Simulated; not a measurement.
**Run report: CoGe18Si17 (charge +1), geometry relaxation (part 1 of 3)**

System: CoGe18Si17 (defect cell, 36 atoms in the cell, total charge +1).
Method: DFT PBE, scalar-relativistic, plane waves, PAW, spin-polarised.

The structure derives from a Materials Project entry. It belongs to a series of runs on one base structure; here: Co on a Si site (b), charge +1, atoms relaxed at the host's cell, started again with a moment of 2 μB.

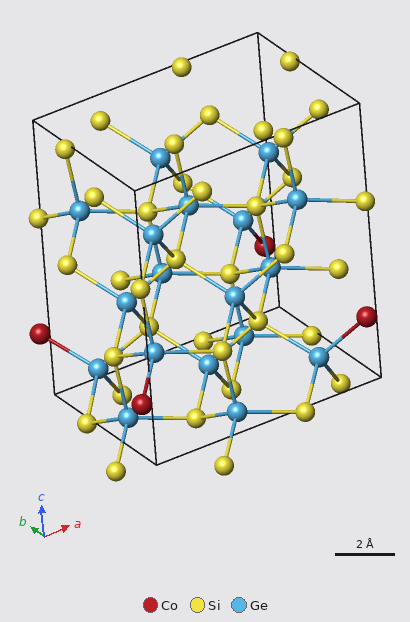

The starting structure (ball-and-stick view of the cell of the calculation, seen slightly off an axis; bonded neighbours outside the cell are drawn too). An atom can appear more than once, as a periodic image.

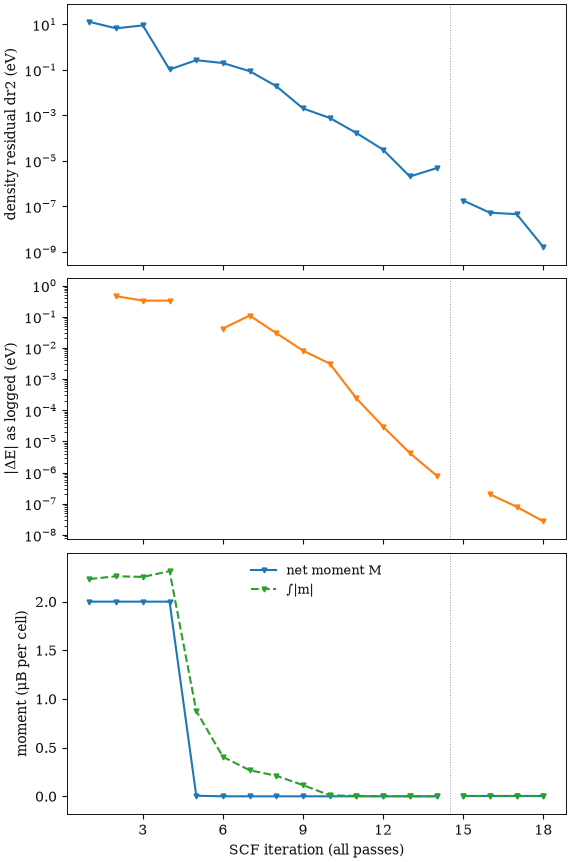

Convergence of the self-consistent field: density residual dr2, size of the energy change and magnetic moment against the SCF iteration. The dotted lines part the SCF passes of the relaxation: geometry steps, rejected trials and re-solves on a re-selected basis. The passes take 14 and 4 iterations. The net moment goes from 2.0 to 0.0 μB per cell, and ∫|m| falls to zero.

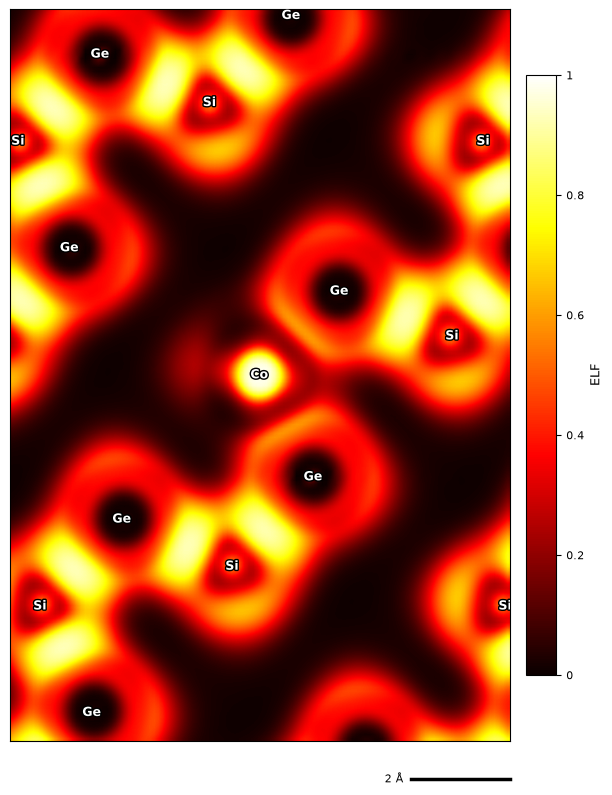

Electron localisation function on the (11̄0) plane of the calculation cell. Co–Ge (2.35 Å): the ELF is about 0.55 at the midpoint. The strong features right at Co lie inside the PAW spheres (semicore, d or f shells) and say nothing about bonding. In a PAW calculation such maps are meaningful between the atoms, not at the nuclei.

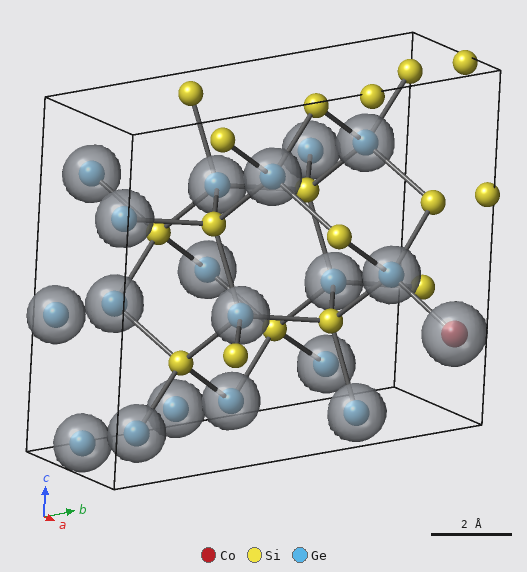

Isosurface of the valence charge density (pseudo) at 1 e/Å³ (grey), seen slightly off an axis. Sticks mark near contacts. The outline is the calculation cell. At this value the density breaks into separate islands; it holds about 55 % of the electrons treated as valence (semicore included). It is pinched off along the Co–Ge (2.34 Å), Si–Ge (2.41 Å) and Si–Ge (2.45 Å) contacts. On the grid the lowest density along these lines, outside the cores, is 0.53 e/Å³ (Co–Ge, 2.34 Å), 0.51 e/Å³ (Si–Ge, 2.41 Å) and 0.48 e/Å³ (Si–Ge, 2.45 Å).

These pictures come from the run below.

Input file:
```yaml
crystal:
  lattice:
    - [-5.9144535465, 3.4147113472, -6.5099938009]
    - [5.9144535465, 3.4147113472, -6.5099938009]
    - [0.0, -6.8294226944, -6.5099938009]
  atoms:
    - { symbol: Co, position: [0.9289998348, 0.9293547601, 0.2618800391], spin: 2.0 }
    - { symbol: Si, position: [0.2637742729, 0.9331009148, 0.9305306671] }
    - { symbol: Si, position: [0.5975333401, 0.2641104059, 0.2656722772] }
    - { symbol: Si, position: [0.2637595026, 0.5979388382, 0.2656271372] }
    - { symbol: Si, position: [0.9326720905, 0.2641340552, 0.9305615534] }
    - { symbol: Si, position: [0.5975863879, 0.9331066801, 0.5967513566] }
    - { symbol: Si, position: [0.2646397639, 0.2651020984, 0.5975937753] }
    - { symbol: Si, position: [0.5976894399, 0.5980312284, 0.9305774732] }
    - { symbol: Si, position: [0.9327113192, 0.5980752289, 0.5966192039] }
    - { symbol: Si, position: [0.3174812962, 0.9854207485, 0.318103749] }
    - { symbol: Si, position: [0.6546921869, 0.9866030766, 0.9876271396] }
    - { symbol: Si, position: [0.9850177469, 0.3178357867, 0.3180776678] }
    - { symbol: Si, position: [0.6547039111, 0.6550719735, 0.3190641206] }
    - { symbol: Si, position: [0.3200330911, 0.3204439613, 0.9856368869] }
    - { symbol: Si, position: [0.9851410158, 0.9855381463, 0.6504001058] }
    - { symbol: Si, position: [0.6525421812, 0.3205493172, 0.6530813431] }
    - { symbol: Si, position: [0.986161908, 0.6550779906, 0.9876033829] }
    - { symbol: Si, position: [0.3201081737, 0.6529450333, 0.6530655615] }
    - { symbol: Ge, position: [0.0491501458, 0.0495233322, 0.3820655233] }
    - { symbol: Ge, position: [0.3898662293, 0.0568129767, 0.055019813] }
    - { symbol: Ge, position: [0.7219121468, 0.3902213555, 0.3894347653] }
    - { symbol: Ge, position: [0.3898631919, 0.722344679, 0.3894153281] }
    - { symbol: Ge, position: [0.0563818526, 0.3902349528, 0.0550166488] }
    - { symbol: Ge, position: [0.7220358421, 0.0569226555, 0.7228016948] }
    - { symbol: Ge, position: [0.3891732691, 0.3895848802, 0.7222749704] }
    - { symbol: Ge, position: [0.722008482, 0.7224491969, 0.0549188002] }
    - { symbol: Ge, position: [0.0564808435, 0.7224593127, 0.7227676161] }
    - { symbol: Ge, position: [0.442451079, 0.1115988717, 0.4442308191] }
    - { symbol: Ge, position: [0.7826778688, 0.1074806439, 0.1156832252] }
    - { symbol: Ge, position: [0.1111847853, 0.4428607042, 0.4441433278] }
    - { symbol: Ge, position: [0.7826377275, 0.783151425, 0.4399833935] }
    - { symbol: Ge, position: [0.4445776132, 0.4449290457, 0.1091280789] }
    - { symbol: Ge, position: [0.1112522173, 0.1116679072, 0.7754407897] }
    - { symbol: Ge, position: [0.7762830031, 0.4449816532, 0.7774348588] }
    - { symbol: Ge, position: [0.1070989301, 0.783030027, 0.1156194212] }
    - { symbol: Ge, position: [0.444549767, 0.7765676389, 0.7774869094] }
  host:
    lattice:
      - [3.942969031, 0.0, 0.0]
      - [-1.9714845155, 3.4147113472, 0.0]
      - [0.0, 0.0, 6.5099938009]
    atoms:
      - { symbol: Si, position: [0.6666666667, 0.3333333333, 0.8746386437] }
      - { symbol: Si, position: [0.3333333333, 0.6666666667, 0.3746386437] }
      - { symbol: Ge, position: [0.6666666667, 0.3333333333, 0.5003603563] }
      - { symbol: Ge, position: [0.3333333333, 0.6666666667, 0.0003603563] }
total_charge: 1
basis:
  ecutwfc: 420
  xc_grid: 2
kpoints:
  mp_grid: { grid: [2, 2, 2], shift: [0.5, 0.5, 0.5] }
hamiltonian:
  xc: pbe
scf:
  occupations: { method: gaussian, width: 0.02 }
output:
  forces: true
  stress: false
  eigenvalues: true
  populations: true
  charged_corrections:
    defect_position: [0.93067601, 0.93067601, 0.26400934]
    epsilon: [[14.1614, 0.0, 0.0], [0.0, 14.1614, 0.0], [0.0, 0.0, 15.2747]]
  write_density: true
  write_potential: true
  elf: true
  volumetric_format: npy
magnetization:
  spin_polarized: true
relax:
  adjacent_minimum: "off"
  f_tol: 0.025
  max_steps: 45
```

Launched with:
```bash
dft run input.yaml --threads 4 --pin off --max-ram 10240MiB --backend cpu --events-out ev --progress --plain --runs-dir out
```

The program's output:
```
Engine: dft, x86_64-unknown-linux-gnu
Pseudopotentials: kind: paw
Pseudopotential: Co, paw, valence charge 17, recommended cutoff 420 eV (normal), Co.paw
Pseudopotential: Si, paw, valence charge 4, recommended cutoff 420 eV (normal), Si.paw
Pseudopotential: Ge, paw, valence charge 14, recommended cutoff 420 eV (normal), Ge.paw
Functional definition: PBE
  parameter kappa = 0.804
  parameter beta = 0.06672455060314922
  exchange = pbe_x(kappa = kappa, mu = beta*pi^2/3)
  correlation = pbe_c(beta = beta)
Crystal: 36 atoms, lattice volume = 788.861 Å³
Basis set: ecut = 420 eV, 15405 PW (Γ), exchange–correlation on 128×128×128 points (8 copies of the dense FFT grid, shifted against one another)
Bands: 205, of which v1, the nominal top of the filled ones, is band 168 counted from 1 (167 counted from 0)
Symmetry: 1 space group operations
Space group: P1 (ITA 1), of the structure as read, at distance tolerance 9.2e-5 Å
Magnetic group: BNS 1.1 (UNI 1), of the structure as read, at distance tolerance 9.2e-5 Å
k-points: 4 of 8 (time reversal used)
Non-local potential: Co, projectors of the file, l = 0: 3, l = 1: 2, l = 2: 3, l = 3: 1
Non-local potential: Si, projectors of the file, l = 0: 2, l = 1: 2, l = 2: 2
Non-local potential: Ge, projectors of the file, l = 0: 2, l = 1: 2, l = 2: 3, l = 3: 1
PAW form: soft (Blöchl's): semilocal exchange-correlation on the pseudo side does not see the compensation charge
PAW one-centre angular grid: Co, 590 points (default); XC on 64 Gauss nodes
PAW one-centre angular grid: Si, 110 points (default); XC on 64 Gauss nodes
PAW one-centre angular grid: Ge, 590 points (default); XC on 64 Gauss nodes
Initial density: superposition of atomic densities (chi_scale 0.1, normalization cell)
Starting moments: Σ|m| = 2 μB on 1 of 36 sites
Initial wavefunctions: pseudopotential atomic-orbital guess
Functional: x = pbe(κ = 0.804, μ = 0.2195149727645171), c = pbe(β = 0.06672455060314922)
SCF iter   1: F=—  HF=-93248.427669 eV  |F-HF|=—  |Δ(HF+E_count)|=         —  Δρ=2.16e-2 (↑1.99e-2 ↓2.16e-2)  dr2=1.27e1  dr2_m=4.01e-2  M=2.000 μB ∫|m|=2.232 μB  β_m=0.30  ethr=3.10e-3  ⟨swp⟩=6.0  Hψ=6090  notcnv=0  defer=29
Mixer restart at iter 1: flushing history
preconditioner: auto → Resta (q_TF=auto, 2.367 Å⁻¹)  ε∞=5.3  [insulator: Δε(μ)=0.138 eV  Ē_g=7.728 eV  σ=0.020 eV  W_gap=0.79  n_scr=196 (ndim 8)  ℏωp=16.1 eV  f_vac=0.000  D(μ)=24.73/eV (n_scr^D=196)  ε∞_Penn≈5.3]
spin=Collinear: Resta preconditioning applied to the charge; magnetization (m = ρ↑ − ρ↓) channel mixes plain (no charge-response kernel on spin).
SCF iter   2: F=—  HF=-93248.882093 eV  |F-HF|=—  |Δ(HF+E_count)|=   4.54e-1  Δρ=1.53e-2 (↑1.48e-2 ↓1.53e-2)  dr2=6.61e0  dr2_m=3.97e-2  M=2.000 μB ∫|m|=2.261 μB  β_m=0.61  ethr=3.10e-3  ⟨swp⟩=2.0  Hψ=2201  notcnv=0  defer=195
SCF iter   3: F=—  HF=-93248.553973 eV  |F-HF|=—  |Δ(HF+E_count)|=   3.28e-1  Δρ=2.29e-2 (↑1.41e-2 ↓2.29e-2)  dr2=8.89e0  dr2_m=1.63e-1  M=2.000 μB ∫|m|=2.254 μB  β_m=0.48  ethr=1.97e-3  ⟨swp⟩=2.0  Hψ=3187  notcnv=0  defer=248
SCF iter   4: F=—  HF=-93248.226553 eV  |F-HF|=—  |Δ(HF+E_count)|=   3.27e-1  Δρ=4.93e-3 (↑4.93e-3 ↓2.84e-3)  dr2=1.03e-1  dr2_m=8.16e-2  M=2.000 μB ∫|m|=2.313 μB  β_m=0.74  ethr=1.97e-3  ⟨swp⟩=3.4  Hψ=3267  notcnv=0  defer=248
SCF iter   5: F=—  HF=-93248.592866 eV  |F-HF|=—  |Δ(HF+E_count)|=         —  Δρ=1.60e-2 (↑1.60e-2 ↓1.58e-2)  dr2=2.64e-1  dr2_m=1.81e0  M=0.006 μB ∫|m|=0.877 μB  β_m=1.00  ethr=3.06e-5  ⟨swp⟩=3.0  Hψ=3221  notcnv=0  defer=250  κ⁻¹=2.0e-4(r=3)
SCF iter   6: F=—  HF=-93248.551052 eV  |F-HF|=—  |Δ(HF+E_count)|=   4.18e-2  Δρ=3.50e-3 (↑2.70e-3 ↓3.50e-3)  dr2=1.97e-1  dr2_m=9.25e-3  M=0.000 μB ∫|m|=0.405 μB  β_m=0.74  ethr=1.49e-5  ⟨swp⟩=3.0  Hψ=3230  notcnv=0  defer=250
SCF iter   7: F=—  HF=-93248.442446 eV  |F-HF|=—  |Δ(HF+E_count)|=   1.09e-1  Δρ=2.51e-3 (↑1.83e-3 ↓2.51e-3)  dr2=8.71e-2  dr2_m=3.13e-3  M=0.000 μB ∫|m|=0.268 μB  β_m=0.66  ethr=1.49e-5  ⟨swp⟩=3.1  Hψ=3329  notcnv=0  defer=248
SCF iter   8: F=—  HF=-93248.412898 eV  |F-HF|=—  |Δ(HF+E_count)|=   2.95e-2  Δρ=1.65e-3 (↑4.66e-4 ↓1.65e-3)  dr2=1.89e-2  dr2_m=5.00e-3  M=0.000 μB ∫|m|=0.211 μB  β_m=0.83  ethr=1.49e-5  ⟨swp⟩=2.0  Hψ=3032  notcnv=0  defer=248
SCF iter   9: F=—  HF=-93248.421050 eV  |F-HF|=—  |Δ(HF+E_count)|=   8.15e-3  Δρ=7.94e-4 (↑5.54e-4 ↓7.94e-4)  dr2=2.00e-3  dr2_m=2.99e-3  M=0.000 μB ∫|m|=0.115 μB  β_m=0.92  ethr=5.62e-6  ⟨swp⟩=2.0  Hψ=3032  notcnv=0  defer=248
SCF iter  10: F=—  HF=-93248.424183 eV  |F-HF|=—  |Δ(HF+E_count)|=   3.13e-3  Δρ=1.24e-4 (↑1.04e-4 ↓1.24e-4)  dr2=7.67e-4  dr2_m=2.12e-5  M=0.000 μB ∫|m|=0.011 μB  β_m=0.79  ethr=5.94e-7  ⟨swp⟩=2.0  Hψ=3032  notcnv=0  defer=248
SCF iter  11: F=—  HF=-93248.423943 eV  |F-HF|=—  |Δ(HF+E_count)|=   2.39e-4  Δρ=1.27e-4 (↑1.27e-4 ↓6.33e-5)  dr2=1.67e-4  dr2_m=1.06e-5  M=-0.000 μB ∫|m|=0.004 μB  β_m=0.70  ethr=2.28e-7  ⟨swp⟩=2.0  Hψ=2984  notcnv=0  defer=248
SCF iter  12: F=—  HF=-93248.423914 eV  |F-HF|=—  |Δ(HF+E_count)|=   2.98e-5  Δρ=3.81e-5 (↑3.81e-5 ↓3.80e-5)  dr2=3.08e-5  dr2_m=1.82e-7  M=-0.000 μB ∫|m|=0.002 μB  β_m=0.85  ethr=4.98e-8  ⟨swp⟩=2.0  Hψ=2982  notcnv=0  defer=248
SCF iter  13: F=—  HF=-93248.423918 eV  |F-HF|=—  |Δ(HF+E_count)|=   4.22e-6  Δρ=9.32e-6 (↑8.20e-6 ↓9.32e-6)  dr2=2.06e-6  dr2_m=2.65e-8  M=-0.000 μB ∫|m|=0.001 μB  β_m=0.79  ethr=9.16e-9  ⟨swp⟩=2.0  Hψ=2984  notcnv=0  defer=248
SCF iter  14: F=-93248.423915 eV  HF=-93248.423919 eV  |F-HF|=3.88e-6  |Δ(HF+E_count)|=   8.05e-7  Δρ=1.23e-5 (↑1.23e-5 ↓1.19e-5)  dr2=4.77e-6  dr2_m=1.90e-9  M=-0.000 μB ∫|m|=0.000 μB  ethr=6.13e-10  ⟨swp⟩=13.5  Hψ=14002  notcnv=0
WARN: the starting moments were not kept: the SCF closed with an absolute magnetisation of 2.0e-4 μB, where they sum to 2 μB in size (1 site). That is at most 0.1 of that sum. Measured as dr2_m measures the in/out step, that magnetisation stands 2.9e-9 eV from none, at or under the dr2_threshold of 1.6e-5 eV: it is no larger than a step whose dr2_m would equal this threshold. The system may hold no moment; this SCF shows only that its start led to no more than that. To try another start: raise the starting moments (crystal.atoms[].spin, magnetization.per_species, magnetization.initial_magnetization, or on a non-collinear deck that types none of these the spinor_matrix: blocks that start its atoms; where the total moment is fixed, keep their sum and leave initial_magnetization as it is; typed ones take the place of any that the run laid by itself, positive ones on a crystal's lanthanoids without a Hubbard term where scf.initial_density.shell_occupations: [] is typed) or, if the notice of its spin-set hold's release reads "site moments contracting" or "site moments show no strong build", lengthen the hold (scf.mixing.spin_hold: { on: { confirm: 4 } }). Each may lead to a state that holds a moment. A second SCF, from the converged charge density, with the starting moments and any scf.initial_density.shell_occupations laid on it anew, would have followed, and was not run: the deck does not ask for one (magnetization.retry_lost_moments is false, the default). To let it run, set magnetization.retry_lost_moments: true and run the deck again, where that key's refused combinations let it; where memory then withholds it, that run's warning says so.
SCF 1 converged in 14 iterations: F = -93248.423915 eV  dr2 = 4.77e-6
  greatest PAW one-centre occupation: 1.001 electrons in one spin orbital (limit 2), on the Co atom at site 0 (counted from 0), in its partial waves of l = 1
relax step   1: F+E_penalty+E_count = -93248.42391477 eV  Δ(F+E_penalty+E_count) = +0.000e0 eV  max|allowed force component| = 2.446e-2 eV/Å  Δτ_max = 0.0000 Å  (14 SCF iters, dr2 threshold 1.56e-5 eV, accepted)
Initial density: handed on by an earlier stage of this run
Starting moments: Σ|m| = 2 μB on 1 of 36 sites; this step starts from the density that it was given
Initial wavefunctions: those handed on with the density
iter 1 solved again at ethr=5.40e-11 eV; its pass at ethr=3.10e-3 eV (dr2=1.81e-7 eV) is discarded
```

Timing: the PBE relaxation behind this (36 atoms in its input) took 3 min on 4 threads of Intel Xeon Platinum 8259CL (Skylake/Cascade Lake), with a peak memory of 3.5 GiB. The machine was shared with other jobs. The program was a development build.
